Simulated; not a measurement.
**C$_{2}$H$_{7}$AlGe: molecular dynamics (part 1 of 2)**

System: C$_{2}$H$_{7}$AlGe.
Method: UKS PBE/6-31G*.

The geometry comes from this level: PBE0-D4/def2-TZVP. Figures and captions count atoms from 1; the log counts them from 0 in places.

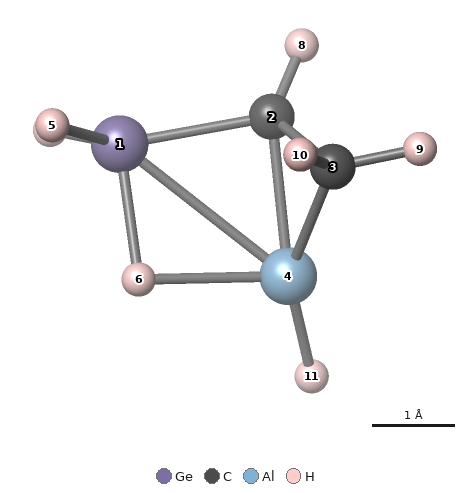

*The input geometry (ball-and-stick view, seen at a tilt; atoms are numbered from 1 in the order of the input). Sticks mark near contacts.*

Bond lengths as drawn: Al–C 1.93 to 1.97 Å, Al–Ge 2.63 Å, Al–H 1.57 to 1.88 Å, C–C 1.54 Å, C–Ge 1.90 Å, C–H 1.08 to 1.09 Å and Ge–H 1.53 to 1.69 Å.

Input file:
```yaml
crystal:
  periodic: [false, false, false]
  atoms:
    - {symbol: Ge, position_ang: [-1.192585, 0.834774, -0.280970]}
    - {symbol: C, position_ang: [0.380125, -0.051638, -0.858761]}
    - {symbol: C, position_ang: [1.471802, 0.006241, 0.225673]}
    - {symbol: Al, position_ang: [0.081265, -1.267243, 0.656446]}
    - {symbol: H, position_ang: [-1.190326, 2.237481, 0.365486]}
    - {symbol: H, position_ang: [-1.261725, -0.052574, 1.149842]}
    - {symbol: H, position_ang: [-2.500033, 0.555513, -1.030206]}
    - {symbol: H, position_ang: [0.615968, -0.120617, -1.914203]}
    - {symbol: H, position_ang: [2.403906, -0.457363, -0.099994]}
    - {symbol: H, position_ang: [1.674058, 0.953614, 0.724320]}
    - {symbol: H, position_ang: [-0.417054, -2.695386, 1.082969]}
basis:
  gaussian: {orbitals: "6-31G*"}
magnetization: {spin_polarized: true, initial_magnetization: 0}
hamiltonian: {xc: {name: PBE}}
md: {timestep: 0.5 fs, n_steps: 20, ensemble: nvt_langevin, temperature: 1500, initial_velocities: maxwell_boltzmann, friction: 0.01, seed: 155}
```

Launched with:
```bash
dft run in.yaml --threads 4 --pin off --events-out ev --progress --plain --max-ram 10444MiB
```

What the program printed:
```
Functional definition: PBE
  name "PBE"
  cite "Perdew, Burke & Ernzerhof, Phys. Rev. Lett. 77, 3865 (1996) doi:10.1103/PhysRevLett.77.3865"
  parent pbe
  parameter kappa = 0.804
  parameter beta = 0.06672455060314922
  exchange = pbe_x(kappa = kappa, mu = beta*pi^2/3)
  correlation = pbe_c(beta = beta)
1209 factors; their error is unknown
mean field evaluation 1: about -65263.8974 eV, gradient 5.2e1 eV
mean field evaluation 2: about -65154.3800 eV, gradient 1.2e2 eV
mean field evaluation 4: about -65277.2328 eV, gradient 7.7e0 eV
mean field evaluation 8: about -65277.6344 eV, gradient 2.9e-1 eV
mean field evaluation 16: about -65277.5858 eV, gradient 1.6e-4 eV
mean field -65277.58583891 eV, -2398.9070328429 hartree, gradient 1.9e-5 eV, S^2 0.000000; 0 other end points of the search recorded, 0 dependent functions left out
the calculation of the forces begins
reference -65277.58588822 eV, -2398.9070346554 hartree; 32, 32 occupied and 66, 66 virtual orbitals, 1209 factors
md step     0: t =     0.00 fs  T =  1363.6 K  F+E_penalty+E_count = -65277.58583891 eV  E_kin = 1.938900 eV  (32 SCF iters)
these checks for a lower state are left out or cut short: starts, cluster_reference, orbital_swaps, neighbouring_geometries, increment
1209 factors; their error is unknown
mean field -65277.55762084 eV, -2398.9059958483 hartree, gradient 1.6e-5 eV, S^2 0.000000; 0 other end points of the search recorded, 0 dependent functions left out
[... from here on the field's lines of each further geometry are left out, up to the last ...]
md step     1: t =     0.50 fs  T =  1338.0 K  F+E_penalty+E_count = -65277.55762084 eV  E_kin = 1.902442 eV  (32 SCF iters)
md step     2: t =     1.00 fs  T =  1361.3 K  F+E_penalty+E_count = -65277.50281228 eV  E_kin = 1.935578 eV  (31 SCF iters)
md step     3: t =     1.50 fs  T =  1345.3 K  F+E_penalty+E_count = -65277.43386265 eV  E_kin = 1.912862 eV  (33 SCF iters)
md step     4: t =     2.00 fs  T =  1214.9 K  F+E_penalty+E_count = -65277.35974699 eV  E_kin = 1.727462 eV  (32 SCF iters)
md step     5: t =     2.50 fs  T =  1200.5 K  F+E_penalty+E_count = -65277.28710567 eV  E_kin = 1.706999 eV  (33 SCF iters)
md step     6: t =     3.00 fs  T =  1182.9 K  F+E_penalty+E_count = -65277.21298964 eV  E_kin = 1.681943 eV  (33 SCF iters)
md step     7: t =     3.50 fs  T =  1168.3 K  F+E_penalty+E_count = -65277.13198322 eV  E_kin = 1.661132 eV  (33 SCF iters)
md step     8: t =     4.00 fs  T =  1077.7 K  F+E_penalty+E_count = -65277.04180310 eV  E_kin = 1.532391 eV  (32 SCF iters)
md step     9: t =     4.50 fs  T =  1009.1 K  F+E_penalty+E_count = -65276.94439982 eV  E_kin = 1.434780 eV  (33 SCF iters)
md step    10: t =     5.00 fs  T =   972.3 K  F+E_penalty+E_count = -65276.84017685 eV  E_kin = 1.382498 eV  (33 SCF iters)
md step    11: t =     5.50 fs  T =   916.9 K  F+E_penalty+E_count = -65276.73369966 eV  E_kin = 1.303742 eV  (33 SCF iters)
md step    12: t =     6.00 fs  T =   814.8 K  F+E_penalty+E_count = -65276.64099086 eV  E_kin = 1.158589 eV  (33 SCF iters)
md step    13: t =     6.50 fs  T =   802.5 K  F+E_penalty+E_count = -65276.56332847 eV  E_kin = 1.141077 eV  (33 SCF iters)
md step    14: t =     7.00 fs  T =   791.5 K  F+E_penalty+E_count = -65276.49742161 eV  E_kin = 1.125389 eV  (33 SCF iters)
md step    15: t =     7.50 fs  T =   737.9 K  F+E_penalty+E_count = -65276.45093733 eV  E_kin = 1.049158 eV  (33 SCF iters)
md step    16: t =     8.00 fs  T =   767.4 K  F+E_penalty+E_count = -65276.42552868 eV  E_kin = 1.091158 eV  (32 SCF iters)
md step    17: t =     8.50 fs  T =   774.3 K  F+E_penalty+E_count = -65276.41279496 eV  E_kin = 1.100920 eV  (32 SCF iters)
md step    18: t =     9.00 fs  T =   817.0 K  F+E_penalty+E_count = -65276.40766927 eV  E_kin = 1.161625 eV  (33 SCF iters)
md step    19: t =     9.50 fs  T =   804.1 K  F+E_penalty+E_count = -65276.40594067 eV  E_kin = 1.143344 eV  (33 SCF iters)
the calculation of the forces begins
reference -65276.39838256 eV, -2398.8633946271 hartree; 32, 32 occupied and 66, 66 virtual orbitals, 1209 factors
1209 factors; their error is unknown
mean field evaluation 192: about -65276.4477 eV, gradient 1.8e-2 eV
mean field -65276.39833334 eV, -2398.8633928182 hartree, gradient 2.1e-5 eV, S^2 0.000000; 1 other end points of the search recorded, 0 dependent functions left out
the calculation of the forces begins
reference -65276.39838256 eV, -2398.8633946271 hartree; 32, 32 occupied and 66, 66 virtual orbitals, 1209 factors
md step    20: t =    10.00 fs  T =   817.1 K  F+E_penalty+E_count = -65276.39833334 eV  E_kin = 1.161852 eV  (33 SCF iters)
```

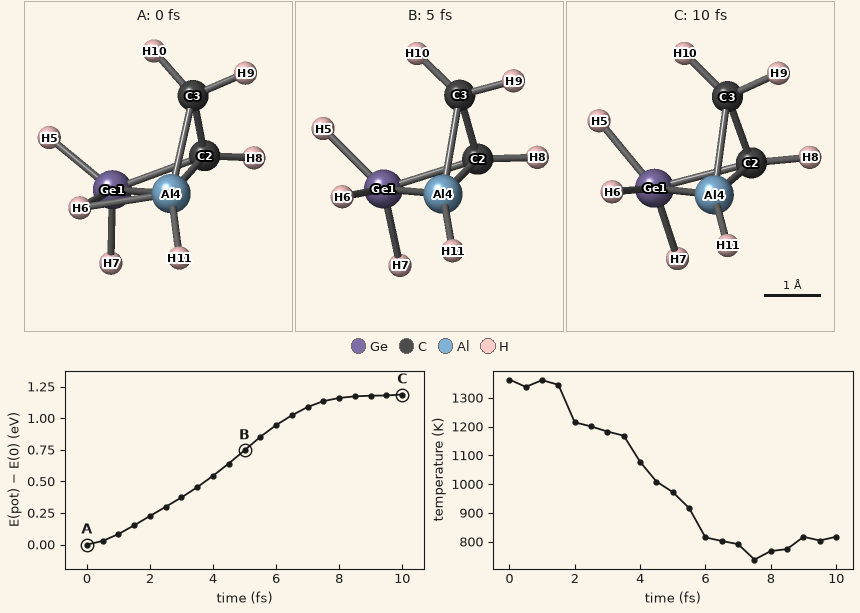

*Frames of the molecular dynamics (ball-and-stick, seen at a tilt) above the curves, on which the letters mark them.*

The trajectory kept here has 21 frames over 10 fs. The temperature starts at 1364 K, ranges from 738 to 1364 K and averages 820 K over the second half. The potential energy ends 1.188 eV above its first value. After an unweighted best fit of the last frame on the first, the root-mean-square displacement is 0.25 Å.

```
Total energy: -65276.39838256 eV, -2398.8633946271 hartree
Atom 0 at    -1.188968     0.803425    -0.255118 Å, force    -0.333865     0.296956    -1.464858 eV/Å
Atom 1 at     0.363511    -0.080034    -0.939392 Å, force     1.314778     1.229248     2.476215 eV/Å
Atom 2 at     1.347488     0.217091     0.306908 Å, force     1.478606    -1.415715    -0.381995 eV/Å
Atom 3 at     0.129623    -1.256939     0.583274 Å, force     0.044527    -0.560129     1.146627 eV/Å
Atom 4 at    -0.950842     2.200108     0.501286 Å, force    -0.424864    -0.326811    -0.716752 eV/Å
Atom 5 at    -1.151470     0.103219     1.324647 Å, force    -0.012855    -0.676983    -0.757328 eV/Å
Atom 6 at    -2.206074     0.405879    -1.440723 Å, force    -0.301804     0.651528     1.092987 eV/Å
Atom 7 at     0.967142    -0.342207    -1.796200 Å, force    -0.605275     0.279897    -0.971939 eV/Å
Atom 8 at     2.362894    -0.258150     0.119219 Å, force    -0.631728     0.729881     0.195162 eV/Å
Atom 9 at     1.438941     1.141208     0.915455 Å, force    -0.256058    -0.071804    -0.640189 eV/Å
Atom 10 at     0.008520    -2.749295     1.082838 Å, force    -0.271461    -0.136068     0.022070 eV/Å
Dipole moment:    -0.163025     0.102320    -0.068526 e Å
```

Trajectory as extended XYZ (Å, eV, eV/Å), 19 of the 21 frames kept, from step=0 to step=20:
```
11
Properties=species:S:1:pos:R:3:forces:R:3 step=0 time_fs=0.0 energy=-65277.58584 temperature=1363.6
Ge   -1.1926    0.8348   -0.2810   -0.1275   0.1228  -0.1770
C     0.3801   -0.0516   -0.8588    0.1505   0.0775  -0.0761
C     1.4718    0.0062    0.2257    0.0412   0.1216  -0.0865
Al    0.0813   -1.2672    0.6564   -0.1460  -0.3754   0.3801
H    -1.1903    2.2375    0.3655   -0.0089   0.2446   0.1604
H    -1.2617   -0.0526    1.1498   -0.0403  -0.0213   0.2002
H    -2.5000    0.5555   -1.0302   -0.2318  -0.0595  -0.1317
H     0.6160   -0.1206   -1.9142    0.0759  -0.0344  -0.3866
H     2.4039   -0.4574   -0.1000    0.3186  -0.1516  -0.1230
H     1.6741    0.9536    0.7243    0.0765   0.3038   0.2070
H    -0.4171   -2.6954    1.0830   -0.1082  -0.2281   0.0331
11
Properties=species:S:1:pos:R:3:forces:R:3 step=1 time_fs=0.5 energy=-65277.55762 temperature=1338.0
Ge   -1.1927    0.8333   -0.2797   -0.3226   0.0240  -0.4529
C     0.3785   -0.0534   -0.8632    0.1085   0.1685   0.5476
C     1.4665    0.0194    0.2303   -0.2208  -0.5507  -0.3980
Al    0.0831   -1.2664    0.6519   -0.1663  -0.4470   0.4591
H    -1.1805    2.2272    0.3753   -0.0356   0.3201   0.1352
H    -1.2612   -0.0308    1.1566   -0.0171  -0.1300   0.1847
H    -2.4917    0.5398   -1.0688   -0.0546   0.0327   0.0465
H     0.6364   -0.1435   -1.8980    0.1172  -0.0315  -0.8757
H     2.3870   -0.4595   -0.0957    0.4692  -0.1261  -0.1017
H     1.6579    0.9483    0.7283    0.2157   0.8612   0.4557
H    -0.3923   -2.7055    1.0963   -0.0937  -0.1212  -0.0004
11
Properties=species:S:1:pos:R:3:forces:R:3 step=2 time_fs=1.0 energy=-65277.50281 temperature=1361.3
Ge   -1.1928    0.8319   -0.2786   -0.5072  -0.0505  -0.7164
C     0.3767   -0.0552   -0.8680    0.0615   0.2745   1.1250
C     1.4609    0.0322    0.2347   -0.4111  -1.1180  -0.6716
Al    0.0851   -1.2658    0.6473   -0.1907  -0.5371   0.5459
H    -1.1700    2.2196    0.3845   -0.0600   0.3650   0.0965
H    -1.2589   -0.0088    1.1657    0.0039  -0.2306   0.1563
H    -2.4834    0.5245   -1.1079    0.1117   0.1248   0.2331
H     0.6586   -0.1663   -1.8827    0.1627  -0.0420  -1.3152
H     2.3712   -0.4617   -0.0931    0.5730  -0.0655  -0.0546
H     1.6403    0.9474    0.7355    0.3321   1.2812   0.6412
H    -0.3693   -2.7165    1.1087   -0.0760  -0.0017  -0.0401
11
Properties=species:S:1:pos:R:3:forces:R:3 step=3 time_fs=1.5 energy=-65277.43386 temperature=1345.3
Ge   -1.1930    0.8301   -0.2773   -0.6809  -0.0834  -0.9587
C     0.3749   -0.0568   -0.8726    0.0460   0.3740   1.5306
C     1.4551    0.0447    0.2394   -0.4967  -1.5749  -0.9016
Al    0.0871   -1.2651    0.6428   -0.2079  -0.6204   0.6340
H    -1.1597    2.2155    0.3930   -0.0831   0.3648   0.0385
H    -1.2545    0.0132    1.1766    0.0221  -0.3223   0.1197
H    -2.4754    0.5078   -1.1458    0.2640   0.2164   0.4220
H     0.6839   -0.1898   -1.8699    0.1752  -0.0481  -1.5882
H     2.3572   -0.4651   -0.0919    0.6027   0.0458   0.0271
H     1.6217    0.9506    0.7452    0.4234   1.5472   0.7531
H    -0.3463   -2.7261    1.1204   -0.0648   0.1010  -0.0765
11
Properties=species:S:1:pos:R:3:forces:R:3 step=4 time_fs=2.0 energy=-65277.35975 temperature=1214.9
Ge   -1.1930    0.8283   -0.2758   -0.8296  -0.0718  -1.1670
C     0.3729   -0.0581   -0.8767    0.0933   0.4524   1.7294
C     1.4495    0.0568    0.2446   -0.5344  -1.8936  -1.0709
Al    0.0890   -1.2644    0.6386   -0.2127  -0.6805   0.7151
H    -1.1477    2.2134    0.4034   -0.1063   0.3283  -0.0359
H    -1.2490    0.0336    1.1873    0.0350  -0.4071   0.0864
H    -2.4676    0.4923   -1.1809    0.3894   0.3016   0.5987
H     0.7106   -0.2138   -1.8600    0.1367  -0.0357  -1.6635
H     2.3442   -0.4677   -0.0916    0.6095   0.1683   0.1183
H     1.6044    0.9573    0.7561    0.4826   1.6673   0.7913
H    -0.3240   -2.7332    1.1289   -0.0636   0.1708  -0.1021
11
Properties=species:S:1:pos:R:3:forces:R:3 step=6 time_fs=3.0 energy=-65277.21299 temperature=1182.9
Ge   -1.1929    0.8248   -0.2726   -1.0486  -0.0048  -1.4676
C     0.3686   -0.0609   -0.8846    0.3823   0.5112   1.5759
C     1.4385    0.0796    0.2536   -0.6081  -1.9907  -1.1092
Al    0.0930   -1.2638    0.6301   -0.2094  -0.7517   0.8636
H    -1.1207    2.2134    0.4262   -0.1551   0.1902  -0.2072
H    -1.2391    0.0669    1.2115    0.0607  -0.5355  -0.0191
H    -2.4489    0.4632   -1.2481    0.5616   0.4561   0.9152
H     0.7619   -0.2626   -1.8511   -0.1238   0.0840  -1.2790
H     2.3200   -0.4651   -0.0891    0.7137   0.3349   0.2499
H     1.5713    0.9793    0.7835    0.5013   1.4521   0.6149
H    -0.2808   -2.7438    1.1410   -0.0746   0.2542  -0.1373
```

Run time: the run behind this (11 atoms in its input) took 36 s on 4 threads of Intel Xeon at 2.8 GHz. The host was shared, so the time is rough. The program was a development build.
